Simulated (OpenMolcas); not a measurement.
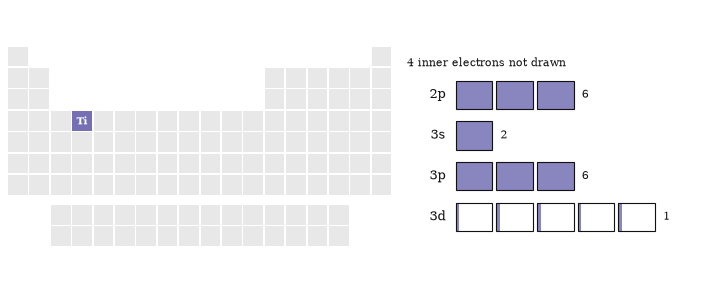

Fig. 1: Left, the place of titanium in the periodic table; right, the outer shells of the leading configuration of the lowest level: a box for each of the 2l + 1 orbitals, shaded by the share of the shell that is filled, with the electron count at the right.

# Multiconfigurational calculation, with input and output: Ti³⁺

Ti³⁺, among 6 point charges of −1.6 e at 2.08 Å, octahedron (Oh), whose field is part of the energies. Computed at this level: state-averaged CASSCF, active space 1 electron in the shell 3d, basis ANO-RCC-VDZP, DKH2 scalar Hamiltonian, spin-orbit coupling by RASSI with atomic mean-field integrals (OpenMolcas).

## Key numbers

- outcome: converged
- energy of the lowest spin-free term: −858.41818 hartree
- energy of the lowest spin-orbit level: −858.41855 hartree
- largest spread among components of a term: 0.0 cm⁻¹
- hardware: 1 thread of Intel Xeon (Emerald Rapids), 192 GiB of memory available, shared host
- wall time: 1.5 s

## Remarks

Caveats: point charges lack covalency, field too small at true ligand charges.

## Input
```
&GATEWAY
Coord
1

Ti 0.0 0.0 0.0
Basis=ANO-RCC-VDZP
Group=XYZ
NoMove
AngMom=0.0 0.0 0.0
AMFI
XField
3 Angstrom 0
2.080000 0.000000 0.000000 -1.600000
0.000000 2.080000 0.000000 -1.600000
0.000000 0.000000 2.080000 -1.600000
&SEWARD
&RASSCF
FileOrb=start.orb
Symmetry=1
Spin=2
nActEl=1 0 0
Inactive=3 6
Ras2=5 0
CIRoot=5 5 1
SDav=5
CIMx=300
Iter=120 100
PrWF=0.3
OrbListing=Nothing
MaxOrb=0
>>> COPY $Project.JobIph JOB001
&RASSI
NrOfJobIphs=1 5
1 2 3 4 5
IphNames
JOB001
EJob
SpinOrbit
DIPRint=1.0
SOCoupling=1000.0
Subsets=2
Property=9
'ANGMOM' 1 'ANGMOM' 2 'ANGMOM' 3 'MLTPL  1' 1 'MLTPL  1' 2 'MLTPL  1' 3
'AMFI' 1 'AMFI' 2 'AMFI' 3
SOProperty=3
'ANGMOM' 1 'ANGMOM' 2 'ANGMOM' 3
```

The file start.orb holds starting orbitals from an earlier step. A driver script formed the levels outside the program, from RASSI's spin-orbit matrix and the active-space energies, averaged over the components of each term or state.

Run as:
```bash
OMP_NUM_THREADS=1 MOLCAS_MEM=1689 MOLCAS_PROJECT=a pymolcas a.inp > a.log  # once for each step of the input, in one work folder
```

## Output (extracts)
```
--- SEWARD ---
Basis set label: TI.ANO-RCC...5S4P2D1F.

      Electronic valence basis set:
      ------------------
      Associated Effective Charge  22.000000 au
      Associated Actual Charge     22.000000 au
      Nuclear Model: Point charge

      Shell  nPrim  nBasis  Cartesian Spherical Contaminant
         s      21       5        X
         p      15       4        X
         d      10       2                 X
         f       6       1                 X
                  Relativistic Douglas-Kroll-Hess integrals:
                    - DKH order of Hamiltonian: 2
                    - DKH order of Properties : 0
                  Atomic mean-field integrals
--- RASSCF ---
Wave function specifications:
      -----------------------------

      Number of closed shell electrons          18
      Number of electrons in active shells       1
      Max number of holes in RAS1 space          0
      Max nr of electrons in RAS3 space          0
      Number of inactive orbitals                9
      Number of active orbitals                  5
      Number of secondary orbitals              20
      Spin quantum number                      0.5
      State symmetry                             1
Orbital specifications:
      -----------------------

      Symmetry species                           1   2
                                                ag  au
      Frozen orbitals                            0   0
      Inactive orbitals                          3   6
      Active orbitals                            5   0
      RAS1 orbitals                              0   0
      RAS2 orbitals                              5   0
      RAS3 orbitals                              0   0
      Secondary orbitals                         7  13
      Deleted orbitals                           0   0
      Number of basis functions                 15  19
      Number of CSFs                             5
      Number of root(s) required                 5
      Iter CI   SX   CI       RASSCF       Energy    max ROT     max BLB   max BLB  Level Ln srch  Step   QN
          iter iter root      energy       change     param      element    value   shift minimum  type update
 Nr of preliminary CI iterations:   1
        1   1    5    0  -858.33106959    0.00E+00  -2.04E-01*   5  11 2 -2.33E-01*  0.38   0.00    SX    NO
        2   1    5    0  -858.40699640   -7.59E-02* -2.72E-02    6  12 2  4.95E-02*  0.49   0.00    SX    NO
        3   1    5    0  -858.40888995   -1.89E-03* -9.16E-03    6  12 2  6.92E-03*  0.49   0.00    SX    NO
        4   1    4    0  -858.40902279   -1.33E-04*  2.44E-03    6  12 2  2.45E-03*  0.49   0.00    SX    NO
        5   1    4    0  -858.40903388   -1.11E-05* -1.01E-03    4  10 2  6.60E-04*  0.49   1.41    LS   YES
        6   1    4    0  -858.40903493   -1.04E-06* -1.16E-04    4   7 2 -9.28E-05   0.49   1.00    QN   YES
        7   1    3    0  -858.40903495   -2.20E-08*  3.08E-05    4   7 2 -3.31E-05   0.49   1.31    QN   YES
        8   1    2    0  -858.40903495   -1.58E-09  -1.59E-06    4   7 2 -1.35E-06   0.49   1.00    QN   YES
      Convergence after  8 iterations
        9   1    2    0  -858.40903495   -4.66E-12  -1.59E-06    5   8 2 -3.46E-07   0.49   1.00    QN   YES
      Natural orbitals and occupation numbers for root  1
      sym 1:   1.000000  -0.000000   0.000000   0.000000   0.000000
      Natural orbitals and occupation numbers for root  2
      sym 1:   0.000000   0.000000   0.000000   1.000000   0.000000
      Natural orbitals and occupation numbers for root  3
      sym 1:   0.000000   1.000000   0.000000  -0.000000  -0.000000
::    RASSCF root number  1 Total energy:   -858.41818308
::    RASSCF root number  2 Total energy:   -858.41818308
::    RASSCF root number  3 Total energy:   -858.41818308
::    RASSCF root number  4 Total energy:   -858.39531275
::    RASSCF root number  5 Total energy:   -858.39531275
--- RASSI ---
SPIN-FREE ENERGIES:
  (Shifted by EMIN (a.u.) =       -858.4181830834)

 SF State       Relative EMIN(au)   Rel lowest level(eV)    D:o, cm**(-1)      L_eff

     1             0.0000000000        0.0000000000              0.0000         2.0
     2             0.0000000000        0.0000000000              0.0000         2.0
     3             0.0000000000        0.0000000000              0.0000         2.0
     4             0.0228703330        0.6223334654           5019.4579         2.0
     5             0.0228703330        0.6223334654           5019.4579         2.0
     Dipole printing threshold changed to   1.00000000E+00
Eigenvalues of complex Hamiltonian:
   -----------------------------------
  (Shifted by EMIN (a.u.) =       -858.4181830834)

 SO State       Relative EMIN(au)   Rel lowest level(eV)    D:o, cm**(-1)     J-value

     1            -0.0003647119        0.0000000000              0.0000         1.7
     2            -0.0003647119        0.0000000000              0.0000         1.6
     3            -0.0003647119        0.0000000000              0.0000         1.4
     4            -0.0003647119        0.0000000000              0.0000         1.3
     5             0.0006678207        0.0280966415            226.6147         2.0
     6             0.0006678207        0.0280966415            226.6147         2.0
     7             0.0229011346        0.6330959336           5106.2631         2.1
     8             0.0229011346        0.6330959336           5106.2631         2.1
     9             0.0229011346        0.6330959336           5106.2631         1.2
    10             0.0229011346        0.6330959336           5106.2631         1.2
Weights of the five most important spin-orbit-free states for each spin-orbit state.

 SO State  Total energy (au)           Spin-free states, spin, and weights
 -------------------------------------------------------------------------------------------------------
    1        -0.000365       3 0.5  0.6658    2 0.5  0.1666    1 0.5  0.1663    5 0.5  0.0010    4 0.5  0.0003
    2        -0.000365       2 0.5  0.5240    1 0.5  0.2537    3 0.5  0.2210    5 0.5  0.0008    4 0.5  0.0005
    3        -0.000365       3 0.5  0.4448    1 0.5  0.4117    2 0.5  0.1422    4 0.5  0.0008    5 0.5  0.0005
    4        -0.000365       1 0.5  0.4999    2 0.5  0.4988    4 0.5  0.0010    5 0.5  0.0003    3 0.5  0.0000
    5         0.000668       1 0.5  0.3333    3 0.5  0.3333    2 0.5  0.3333    5 0.5  0.0000    4 0.5  0.0000
    6         0.000668       2 0.5  0.3333    1 0.5  0.3333    3 0.5  0.3333    4 0.5  0.0000    5 0.5  0.0000
    7         0.022901       5 0.5  0.9987    3 0.5  0.0007    2 0.5  0.0007    1 0.5  0.0000    4 0.5  0.0000
    8         0.022901       5 0.5  0.9987    3 0.5  0.0007    2 0.5  0.0007    1 0.5  0.0000    4 0.5  0.0000
    9         0.022901       4 0.5  0.9987    1 0.5  0.0009    2 0.5  0.0002    3 0.5  0.0002    5 0.5  0.0000
   10         0.022901       4 0.5  0.9987    1 0.5  0.0009    2 0.5  0.0002    3 0.5  0.0002    5 0.5  0.0000
 -------------------------------------------------------------------------------------------------------
```

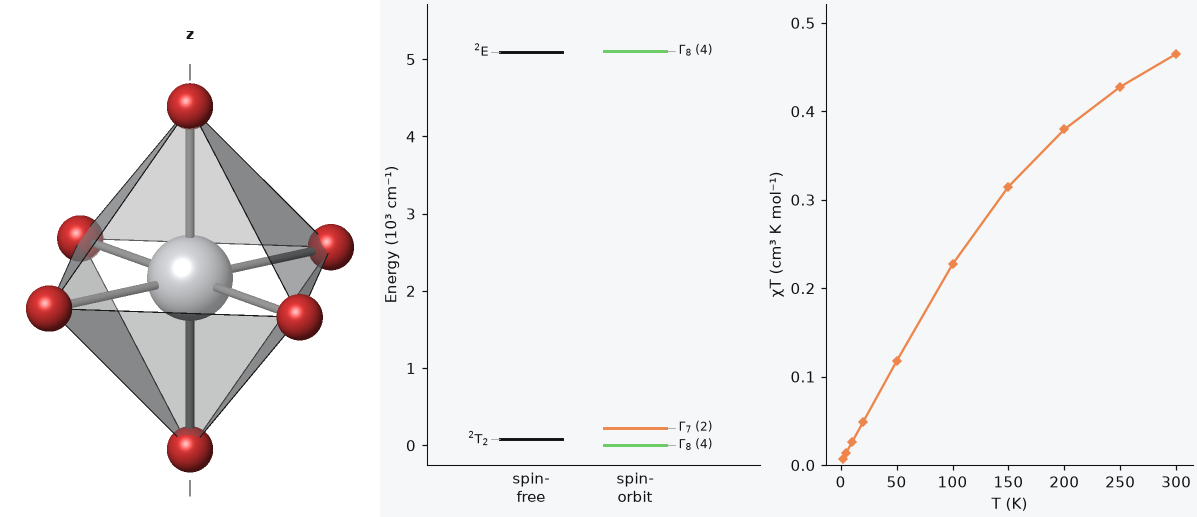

Fig. 2: Ti³⁺ (3d) among 6 point charges of −1.6 e at 2.08 Å, arranged as: octahedron (Oh), with its levels and susceptibility. Labels give the representation in O, Td, D4 or D3 as the site allows (double group for half-integer spin) where it could be assigned and, in brackets, the degeneracy; spin-free states, where drawn, share the zero of the spin-orbit levels. Powder susceptibility by Van Vleck's formula. The ground level is Γ₈, 4-fold degenerate, 100 % from states of spin multiplicity 2. The next level lies at 227 cm⁻¹ (Γ₇). The lowest spin-free state is ²T₂, from the free-ion D term; of the same spin there follows at 5,020 cm⁻¹ (²E) above it. A ligand-field fit to the spin-free states gives |10Dq| = 5,020 cm⁻¹. χT is 0.00715 cm³ K mol⁻¹ at 2 K and 0.465 at 300 K, an effective moment of 1.93 μB.
